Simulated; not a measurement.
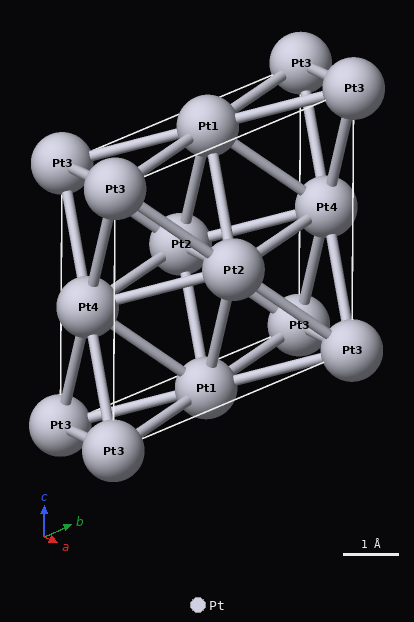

Fig. 1: The structure as given in the input (ball-and-stick view of the reduced cell, seen slightly off an axis; atoms are numbered from 1 in the order of the input).

# Single-point calculation of Pt

Pt (R-3m, 4 atoms in the cell), computed with DFT PBE, scalar-relativistic, plane waves, PAW, no spin polarisation.

The structure derives from an entry of the Crystallography Open Database. It belongs to a series of runs on one base structure; here: band edges of the strained film's bulk. Figures and captions count atoms from 1; the log counts them from 0 in places.

### The input
```yaml
crystal:
  lattice:
    - [5.6802178666, 8.9e-09, -0.000418436]
    - [-2.8401089256, 4.9192129759, 0.000418436]
    - [-1.4202209787, 0.8199649644, 2.2618172437]
  atoms:
    - { symbol: Pt, position: [0.0, 0.5, 0.0] }
    - { symbol: Pt, position: [0.5, 0.5, 0.0] }
    - { symbol: Pt, position: [0.0, 0.0, 0.0] }
    - { symbol: Pt, position: [0.5, 0.0, 0.0] }
basis:
  ecutwfc: 420
kpoints:
  mp_grid: { grid: [6, 6, 15] }
hamiltonian:
  xc: pbe
scf:
  occupations: { method: gaussian, width: 0.1 }
output:
  forces: true
  stress: true
  eigenvalues: true
```

Launch command:
```bash
dft run input.yaml --threads 8 --pin off --max-ram 20480MiB --backend cpu --events-out ev --progress --plain --runs-dir out
```

### What the program printed
```
Engine: dft, x86_64-unknown-linux-gnu
Pseudopotentials: kind: paw
Pseudopotential: Pt, paw, valence charge 18, recommended cutoff 420 eV (normal), Pt.paw
Functional definition: PBE
  parameter kappa = 0.804
  parameter beta = 0.06672455060314922
  exchange = pbe_x(kappa = kappa, mu = beta*pi^2/3)
  correlation = pbe_c(beta = beta)
Crystal: 4 atoms, lattice volume = 63.196 Å³
Basis set: ecut = 420 eV, 1245 PW (Γ), exchange–correlation on 80×80×40 points (8 copies of the dense FFT grid, shifted against one another)
Bands: 44, of which v1, the nominal top of the filled ones, is band 36 counted from 1 (35 counted from 0)
Symmetry: 16 space group operations
Space group: C2/m (ITA 12), of the structure as read, at distance tolerance 4.0e-5 Å
k-points: 160 of 540
Non-local potential: Pt, projectors of the file, l = 0: 3, l = 1: 2, l = 2: 2, l = 3: 1
PAW form: soft (Blöchl's): semilocal exchange-correlation on the pseudo side does not see the compensation charge
PAW one-centre angular grid: Pt, 590 points (default); XC on 64 Gauss nodes
Initial density: superposition of atomic densities (neutral atoms: chi_scale 0, normalization atom), corrected by the library's trained network
Initial wavefunctions: pseudopotential atomic-orbital guess
Functional: x = pbe(κ = 0.804, μ = 0.2195149727645171), c = pbe(β = 0.06672455060314922)
SCF iter   1: F=—  HF=-50092.058889 eV  |F-HF|=—  |Δ(HF+E_count)|=         —  Δρ=3.50e-3  dr2=1.27e-3  ethr=1.77e-3  ⟨swp⟩=5.6  Hψ=23503  notcnv=0  defer=105
preconditioner: auto → Kerker (q_TF=auto, 2.788 Å⁻¹)  [metal: Δε(μ)=0.007 eV  Ē_g=8.883 eV  σ=0.100 eV  W_gap=0.04  n_scr=30 (ndim 8)  ℏωp=29.5 eV  f_vac=0.000  D(μ)=7.77/eV (n_scr^D=112)]
SCF iter   2: F=—  HF=-50092.062727 eV  |F-HF|=—  |Δ(HF+E_count)|=   3.84e-3  Δρ=1.90e-3  dr2=3.74e-4  ethr=1.76e-6  ⟨swp⟩=2.9  Hψ=15377  notcnv=0  defer=109
SCF iter   3: F=—  HF=-50092.063390 eV  |F-HF|=—  |Δ(HF+E_count)|=   6.62e-4  Δρ=1.51e-4  dr2=5.31e-6  ethr=5.19e-7  ⟨swp⟩=2.0  Hψ=9369  notcnv=0  defer=109
SCF iter   4: F=—  HF=-50092.063378 eV  |F-HF|=—  |Δ(HF+E_count)|=   1.16e-5  Δρ=5.16e-5  dr2=9.67e-7  ethr=7.37e-9  ⟨swp⟩=2.5  Hψ=10688  notcnv=0  defer=109
iter 5 did not close the SCF: its close was put off for the readings that it lacked (scf_convergence_deferred on its scf_iter line)
SCF iter   5: F=-50092.063378 eV  HF=-50092.063378 eV  |F-HF|=6.69e-10  |Δ(HF+E_count)|=   2.34e-7  Δρ=1.13e-5  dr2=6.50e-8  ethr=1.34e-9  ⟨swp⟩=2.1  Hψ=8395  notcnv=0  defer=109
SCF iter   6: F=-50092.063378 eV  HF=-50092.063378 eV  |F-HF|=4.95e-10  |Δ(HF+E_count)|=   2.28e-9  Δρ=2.49e-6  dr2=2.10e-9  ethr=9.03e-11  ⟨swp⟩=5.8  Hψ=23107  notcnv=0
SCF 1 converged in 6 iterations: F = -50092.063378 eV  dr2 = 2.10e-9
  greatest PAW one-centre occupation: 1.000 electrons in one spin orbital (limit 2), on the Pt atom at site 3 (counted from 0), in its partial waves of l = 0
SCF converged after 6 iterations
Free energy (F): -50092.063378 eV
Harris-Foulkes:  -50092.063378 eV  (|F-HF|=4.95e-10)
Internal energy: -50092.024387 eV  (E = F + TS)
E sigma→0 (E₀):  -50092.043883 eV
Entropy (-TS):   -0.038991 eV (-9.748 meV/atom)
Fermi energy:    21.998794 eV
--- Per-component energies (eV) ---
  E_band       = -598.880623
  E_kinetic    = 2546.919418
  E_local      = -6092.263815  (includes V_loc(G=0)·N_el)
  E_nonlocal   = 799.371395
  E_hartree    = 2254.881707
  E_xc         = -1045.850324
  E_vxc        = -1209.649826  (∫ρ·V_xc dr)
  E_paw        = -37815.526432  (= ΣΔE_a)
  E_vpaw       = -1153.022659  (= ΣTr[D̂ρ^β])
  E_aug_tail   = 0.000833  (compensation charges beyond the density's cutoff)
  E_ewald      = -10739.557171
  E_smearing   = -0.038991  (= −TS)
  E_closure    = 0.000000  (closes the sum)
  Σ components = -50092.063378   (vs F -50092.063378, Δ=0.00e0)
--- Forces (eV/Å), atoms counted from 1 ---
  atom   1  Pt     0.00000000     0.00000000    -0.00000000
  atom   2  Pt    -0.00000000    -0.00000000    -0.00000000
  atom   3  Pt     0.00000000    -0.00000000    -0.00000000
  atom   4  Pt     0.00000000    -0.00000000     0.00000000
  max |Σ_I F_I| component: 8.20e-29 eV/Å
--- Stress (GPa, compression-positive) ---
       -3.213583       0.011584       0.000899
        0.011584      -3.200207      -0.000519
        0.000899      -0.000519      -0.090636
  P = ⅓ Tr σ = -2.1681 GPa (-21.681 kbar)
--- Band table (eV; the first three rows and the last of 160) ---
  k-point 0: bands = ["-76.3391", "-76.3137", "-76.3137", "-76.3038", "-30.7479", "-30.7473", "-30.7473", "-30.5094", "-30.5071", "-30.4345", "-30.4345", "-30.4024", "-30.4024", "-30.3793", "-30.3526", "-30.3515", "12.2703", "15.0994", "15.0994", "15.3934", "15.8306", "18.2449", "18.2449", "18.3655", "18.3667", "18.6063", "18.6063", "18.6627", "20.4850", "20.4853", "21.6229", "21.6229", "21.9199", "21.9199", "21.9800", "22.0918", "22.0918", "22.4300", "22.4729", "23.8523", "27.3908", "27.3908", "30.3983", "32.9347"]
  k-point 1: bands = ["-76.3378", "-76.3132", "-76.3132", "-76.3042", "-30.7384", "-30.7384", "-30.7364", "-30.5180", "-30.5026", "-30.4469", "-30.4469", "-30.4070", "-30.4070", "-30.3981", "-30.3556", "-30.3545", "12.4498", "15.2435", "15.2435", "15.5047", "15.9267", "18.3705", "18.3705", "18.4467", "18.4479", "18.4829", "18.4829", "18.5760", "20.4342", "20.4345", "20.6212", "20.6212", "21.6670", "21.8437", "21.9306", "21.9306", "22.3328", "23.0409", "23.0409", "24.2904", "27.4943", "27.4943", "30.5845", "33.3424"]
  k-point 2: bands = ["-76.3342", "-76.3120", "-76.3120", "-76.3054", "-30.7139", "-30.7139", "-30.7052", "-30.5409", "-30.4898", "-30.4813", "-30.4813", "-30.4512", "-30.4200", "-30.4200", "-30.3639", "-30.3628", "12.9655", "15.6377", "15.6377", "15.7973", "16.2273", "18.1653", "18.1653", "18.3664", "18.6524", "18.6535", "18.7391", "18.7391", "19.4911", "19.4911", "20.3309", "20.3314", "20.3928", "21.2920", "21.9617", "21.9617", "22.1831", "23.9890", "23.9890", "24.7280", "27.8560", "27.8560", "30.6247", "33.6813"]
  k-point 159: bands = ["-76.3137", "-76.3096", "-76.3039", "-76.3039", "-30.6906", "-30.6624", "-30.6591", "-30.6591", "-30.5972", "-30.5972", "-30.5414", "-30.5107", "-30.5100", "-30.5100", "-30.4199", "-30.4019", "16.2872", "16.7263", "16.7263", "16.7400", "17.4920", "17.4920", "17.6381", "17.7712", "18.0213", "18.0213", "18.0398", "18.2986", "19.4193", "19.5629", "20.1848", "20.1848", "20.1928", "20.6110", "22.4056", "22.4056", "23.4035", "24.3929", "28.5316", "28.5316", "29.6922", "29.6922", "30.6258", "30.6258"]
```

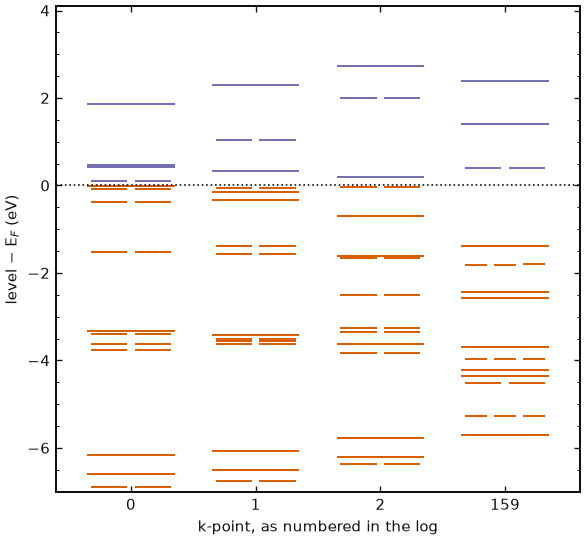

Fig. 2: Kohn–Sham levels near the Fermi level (dotted) at the few k-points that the log prints; levels within 0.02 eV of each other stand side by side. The system is metallic on the full mesh.

### Results in brief

```csv
quantity,value
outcome,converged
space group (tolerance 0.01 Å),R-3m (166)
electrons treated,72
free energy,−50092.0634 eV
Fermi energy,21.999 eV
gap on the k-point mesh,none (metallic)
pressure,−2.17 GPa
largest force (length of the vector),under 0.001 eV/Å
hardware,"8 threads of Intel Xeon (Granite Rapids), 32 GiB of memory available, shared host"
wall time,1.3 s (CPU time 8.4 s)
peak memory,0.69 GiB
```

### Remarks

Spin–orbit coupling is left out, which matters for Pt.
